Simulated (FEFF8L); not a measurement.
# Fine structure above the Ti K edge of TiBrO

TiBrO (space group P2₁/m, No. 11); a = 6.937 Å, b = 3.785 Å, c = 8.501 Å and β = 90.0°. The EXAFS of one Ti site was computed with FEFF from the structure: scattering paths within 4.1 Å, amplitude factor 0.9. Left: the oscillations, weighted by k². Right: the size of their Fourier transform over k from 3 to 14.5 1/Å. Ticks at the foot mark the neighbours' distances.

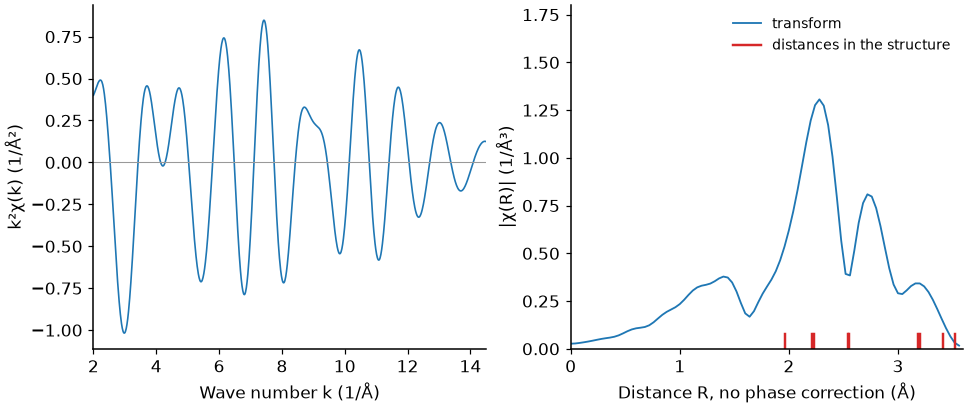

The nearest neighbours are two O at 1.96 Å, two O at 2.21 to 2.23 Å, two Br at 2.54 to 2.55 Å and four Ti at 3.18 to 3.20 Å. The transform's peaks needn't stand at these distances: no phase correction is made, shells interfere, scattering over several neighbours adds peaks of its own, and a heavy neighbour alone can give two peaks. The crystal has two inequivalent Ti sites, over which a measurement averages. The highest peak lies at 2.28 Å. The curves are for 150 K; the thermal damping follows a Debye model with 360 K, an assumed value. One Debye temperature serves for all pairs, so stiff bonds are damped too much and soft ones too little.

Cost of the run (FEFF8L, EXAFS paths, TiBrO, core hole full): 0.89 s of wall time on 1 thread of Arm Neoverse N1, shared host.
